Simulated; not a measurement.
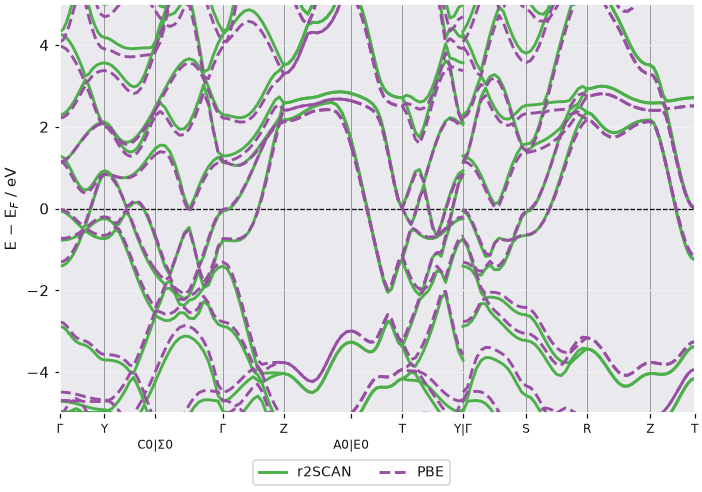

Band structures of BW, space group Cmcm, 4 atoms in the cell, by two methods on the same cell. Each is counted from its own Fermi level.

What changes from one method to the other?

Answer. Both give a metal. The 5 bands that come within 1 eV of the Fermi level differ by 0.11 eV on average and by 0.28 eV at most (between Z and A0).

Settings. r2SCAN: DFT r2SCAN, scalar-relativistic, plane waves, PAW, no spin polarisation, 16×16×16 k mesh, 500 eV cutoff. PBE: DFT PBE, scalar-relativistic, plane waves, PAW, no spin polarisation, 16×16×16 k mesh, 420 eV cutoff, Gaussian smearing of 0.1 eV.

Spin-orbit coupling is left out, which matters for W.

Timing: of two timed runs behind this, the shorter needed 2.7 min of wall time and the longer 4.6 min, on one thread of Intel Xeon Platinum 8259CL (Skylake/Cascade Lake). Shared hosts; development build.
